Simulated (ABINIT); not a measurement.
Optical-spectrum calculation of Mo (part 1 of 2)

System: Mo (1 atom in the cell).
Method: Kohn-Sham DFT of a periodic cell, LDA, HGH LDA semicore, no spin polarisation (ABINIT 10.8.3).

The structure derives from a Materials Project entry.

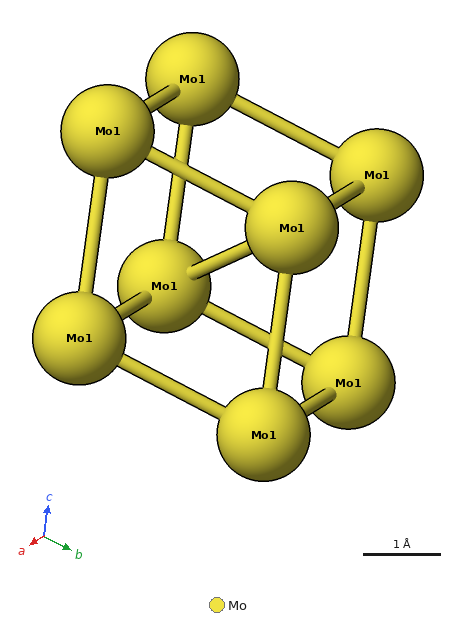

**Figure 1.** The input geometry (ball-and-stick view of the cell of the calculation, seen slightly off an axis; atoms are numbered from 1 in the order of the input). An atom can appear more than once, as a periodic image. Near neighbours in the periodic cell (some may lie outside the picture): Mo has 8 Mo at 2.74 Å.

**Input file**
```
ndtset 3

pp_dirpath "./"
pseudos "Mo_sc.hgh"

acell 5.1839677754 5.1839677754 5.1839677754
rprim
    -0.5773502692     0.5773502692     0.5773502692
     0.5773502692    -0.5773502692     0.5773502692
     0.5773502692     0.5773502692    -0.5773502692
ntypat 1
znucl 42
natom 1
typat 1
xred
            0.0            0.0            0.0

ecut 45.0

ngkpt 16 16 16
nshiftk 2
shiftk
     0.2500000000     0.2500000000     0.2500000000
    -0.2500000000    -0.2500000000    -0.2500000000
istwfk *1

ixc 7

occopt 3
tsmear 0.2 eV

nstep 80

iomode 3
prteig 0
prtebands 0

nband1 11
tolvrs1 1.0e-12
prtden1 1
prtwf1 0
kptopt1 1

iscf2 -3
getden2 1
nband2 23
nbdbuf2 4
tolwfr2 1.0e-12
nstep2 120
prtden2 0
kptopt2 1

optdriver3 8
wfk_task3 "wfk_optics_fullbz"
getwfk3 2
nband3 19
kptopt3 1
prtevk3 1
inclvkb3 2
```

**File optic.abi**
```
&FILES
 ddkfile_1 = 'runo_DS3_1_EVK.nc',
 ddkfile_2 = 'runo_DS3_2_EVK.nc',
 ddkfile_3 = 'runo_DS3_3_EVK.nc',
 wfkfile = 'runo_DS3_WFK.nc'
/
&PARAMETERS
 broadening = 0.003675,
 domega = 0.002,
 maxomega = 0.8,
 scissor = 0.000000,
 tolerance = 0.002
/
&COMPUTATIONS
 num_lin_comp = 1,
 lin_comp = 11,
 num_nonlin_comp = 0
/
```

Hardware: 1 thread of Intel Xeon (Sapphire Rapids), 32 GiB of memory available, shared host.

Launched with:
```bash
abinit run.abi > log 2>&1
optic optic.abi > optic.log 2>&1
```

**The program's output**
```
.Version 10.8.3 of ABINIT
 DATASET    1 : space group Im -3 m (#229); Bravais cI (body-center cubic)
================================================================================
 Values of the parameters that define the memory need for DATASET  1.
     intxc =       0    ionmov =       0      iscf =       7    lmnmax =       6
     lnmax =       6     mgfft =      32  mpssoang =       3    mqgrid =    3001
     natom =       1  nloc_mem =       1    nspden =       1   nspinor =       1
    nsppol =       1      nsym =      48    n1xccc =       0    ntypat =       1
    occopt =       3   xclevel =       1
       mpw =        1559          nfft =       32768          nkpt =         240
================================================================================
================================================================================

 DATASET    2 : space group Im -3 m (#229); Bravais cI (body-center cubic)
================================================================================
 Values of the parameters that define the memory need for DATASET  2.
     intxc =       0    ionmov =       0      iscf =      -3    lmnmax =       6
     lnmax =       6     mgfft =      32  mpssoang =       3    mqgrid =    3001
     natom =       1  nloc_mem =       1    nspden =       1   nspinor =       1
    nsppol =       1      nsym =      48    n1xccc =       0    ntypat =       1
    occopt =       3   xclevel =       1
       mpw =        1559          nfft =       32768          nkpt =         240
================================================================================
================================================================================

 DATASET    3 : space group Im -3 m (#229); Bravais cI (body-center cubic)
================================================================================
 Values of the parameters that define the memory need for DATASET  3.
     intxc =       0    ionmov =       0      iscf =       7    lmnmax =       6
     lnmax =       6     mgfft =      32  mpssoang =       3    mqgrid =    3001
     natom =       1  nloc_mem =       1    nspden =       1   nspinor =       1
    nsppol =       1      nsym =      48    n1xccc =       0    ntypat =       1
    occopt =       3   xclevel =       1
       mpw =        1559          nfft =       32768          nkpt =         240
================================================================================
================================================================================

--------------------------------------------------------------------------------
------------- Echo of variables that govern the present computation ------------
--------------------------------------------------------------------------------
 -outvars: echo values of preprocessed input variables --------
            acell      5.1839677754E+00  5.1839677754E+00  5.1839677754E+00 Bohr
              amu      9.59400000E+01
             ecut      4.50000000E+01 Hartree
           getden1          0
           getden2          1
           getden3          0
           getwfk1          0
           getwfk2          0
           getwfk3          2
             iscf1          7
             iscf2         -3
             iscf3          7
              ixc           7
           jdtset        1    2    3
                       outvar_i_n : Printing only first  50 k-points.
         kptrlatt       16    0   16      0   16   16    -16  -16    0
          kptrlen      9.57748861E+01
            natom           1
            nband1         11
            nband2         23
            nband3         19
           nbdbuf1          0
           nbdbuf2          4
           nbdbuf3          0
           ndtset           3
            ngfft          32      32      32
             nkpt         240
            nstep1         80
            nstep2        120
            nstep3         80
             nsym          48
           ntypat           1
                       prtocc : prtvol=0, do not print more k-points.
                       prtocc : prtvol=0, do not print more k-points.
                       prtocc : prtvol=0, do not print more k-points.
           occopt           3
        optdriver1          0
        optdriver2          0
        optdriver3          8
           prtden1          1
           prtden2          0
           prtden3          1
        prtebands           0
           prteig           0
           prtevk1          0
           prtevk2          0
           prtevk3          1
            prtwf1          0
            prtwf2          1
            prtwf3          1
            rprim     -5.7735026920E-01  5.7735026920E-01  5.7735026920E-01
                       5.7735026920E-01 -5.7735026920E-01  5.7735026920E-01
                       5.7735026920E-01  5.7735026920E-01 -5.7735026920E-01
           shiftk      5.00000000E-01  5.00000000E-01 -5.00000000E-01
          spgroup         229
           tolvrs1     1.00000000E-12
           tolvrs2     0.00000000E+00
           tolvrs3     0.00000000E+00
           tolwfr1     0.00000000E+00
           tolwfr2     1.00000000E-12
           tolwfr3     0.00000000E+00
           tsmear      7.34986444E-03 Hartree
            typat      1
         wfk_task1          0
         wfk_task2          0
         wfk_task3          7
                       outvars : Printing only first  50 k-points.
            znucl       42.00000

================================================================================

 chkinp: Checking input parameters for consistency, jdtset=   1.

 chkinp: Checking input parameters for consistency, jdtset=   2.

 chkinp: Checking input parameters for consistency, jdtset=   3.

================================================================================
== DATASET  1 ==================================================================

--- !DatasetInfo
iteration_state: {dtset: 1, }
dimensions: {natom: 1, nkpt: 240, mband: 11, nsppol: 1, nspinor: 1, nspden: 1, mpw: 1559, }
cutoff_energies: {ecut:  45.0, pawecutdg:  -1.0, }
electrons: {nelect:   1.40000000E+01, charge:   0.00000000E+00, occopt:   3.00000000E+00, tsmear:   7.34986444E-03, }
meta: {optdriver: 0, ionmov: 0, optcell: 0, iscf: 7, paral_kgb: 0, }
...

 Exchange-correlation functional for the present dataset will be:
  LDA: Perdew-Wang 92 LSD fit to Ceperley-Alder data - ixc=7
  J.P.Perdew and Y.Wang, PRB 45, 13244 (1992)

 Real(R)+Recip(G) space primitive vectors, cartesian coordinates (Bohr,Bohr^-1):
 R(1)= -2.9929652  2.9929652  2.9929652  G(1)=  0.0000000  0.1670584  0.1670584
 R(2)=  2.9929652 -2.9929652  2.9929652  G(2)=  0.1670584  0.0000000  0.1670584
 R(3)=  2.9929652  2.9929652 -2.9929652  G(3)=  0.1670584  0.1670584  0.0000000
 Unit cell volume ucvol=  1.0724202E+02 bohr^3
 Angles (23,13,12)=  1.09471221E+02  1.09471221E+02  1.09471221E+02 degrees

 getcut: wavevector=  0.0000  0.0000  0.0000  ngfft=  32  32  32
         ecut(hartree)=     45.000   => boxcut(ratio)=   2.04616

--- Pseudopotential description ------------------------------------------------
- pspini: atom type   1  psp file is ./Mo_sc.hgh
  42.00000  14.00000     10605                znucl, zion, pspdat
    3    1    2    0      2001   0.00000      pspcod,pspxc,lmax,lloc,mmax,r2well

 pspatm : COMMENT -
  the projectors are not normalized,
  so that the KB energies are not consistent with
  definition in PRB44, 8503 (1991).
  However, this does not influence the results obtained hereafter.

   5.91068322E+02                                ecore*ucvol(ha*bohr**3)
--------------------------------------------------------------------------------

================================================================================

--- !BeginCycle
iteration_state: {dtset: 1, }
solver: {iscf: 7, nstep: 80, nline: 4, wfoptalg: 0, }
tolerances: {tolvrs: 1.00E-12, }
...

     iter   Etot(hartree)      deltaE(h)  residm     vres2
 ETOT  1  -67.310860656550    -6.731E+01 1.822E-01 4.825E+03
 ETOT  2  -68.107741986734    -7.969E-01 1.800E-01 9.617E+02
 ETOT  3  -68.274917777526    -1.672E-01 2.125E-02 2.051E+00
 ETOT  4  -68.275476933879    -5.592E-04 1.214E-02 1.919E-01
 ETOT  5  -68.275514022826    -3.709E-05 1.626E-03 2.788E-04
 ETOT  6  -68.275514079615    -5.679E-08 1.918E-03 6.693E-08
 ETOT  7  -68.275514079628    -1.282E-11 2.371E-04 1.148E-08
 ETOT  8  -68.275514079631    -2.487E-12 5.994E-04 4.094E-11
 ETOT  9  -68.275514079630     1.180E-12 1.525E-04 4.639E-15

 At SCF step    9       vres2   =  4.64E-15 < tolvrs=  1.00E-12 =>converged.

 Cartesian components of stress tensor (hartree/bohr^3)
  sigma(1 1)=  4.39741866E-04  sigma(3 2)=  0.00000000E+00
  sigma(2 2)=  4.39741866E-04  sigma(3 1)=  0.00000000E+00
  sigma(3 3)=  4.39741866E-04  sigma(2 1)=  0.00000000E+00
```
